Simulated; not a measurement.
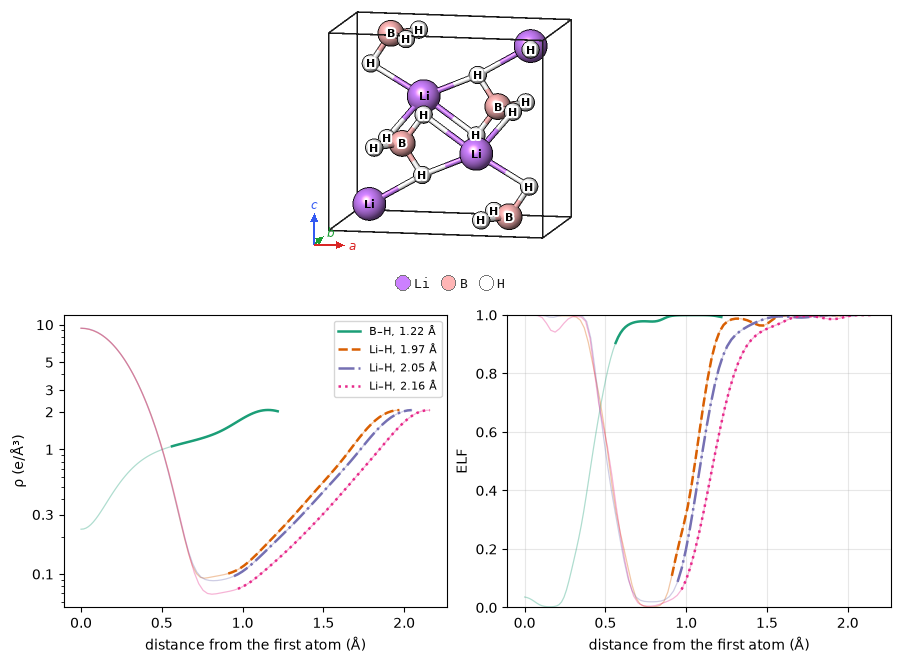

Figure 1: LiBH4. Valence pseudo-density and electron localisation function along straight lines between neighbouring atoms. Thin, pale parts lie inside the atomic spheres. The structure is drawn too.

Space group Pnma; a structure from a database of computed crystals, not necessarily the ambient phase.

Level of theory: DFT r2SCAN, scalar-relativistic, plane waves, PAW.

Core electrons are frozen (PAW), and the valence fields are smoothed inside the atomic spheres.

Compare the contacts.

B–H (1.22 Å): ρ is about 1.1 e/Å³ halfway; the ELF climbs to about 1 towards the hydrogen, as it does in any bond to H (an ordinary covalent bond to hydrogen).
Li–H (1.97 Å): ρ is about 0.11 e/Å³ halfway; the ELF climbs to about 1 towards the hydrogen.
Li–H (2.05 Å): ρ at the midpoint is about 0.11 e/Å³; the ELF climbs to about 1 towards the hydrogen.
Li–H (2.16 Å): ρ is about 0.09 e/Å³ halfway; the ELF climbs to about 1 towards the hydrogen.

Cost: the r2SCAN cell relaxation behind this (24 atoms in its input) took 1.9 min of wall time on 8 threads of Intel Xeon at 2.5 GHz (Skylake/Cascade Lake), with a peak memory of 1.4 GiB. The host was shared with other jobs. The program was a development build.
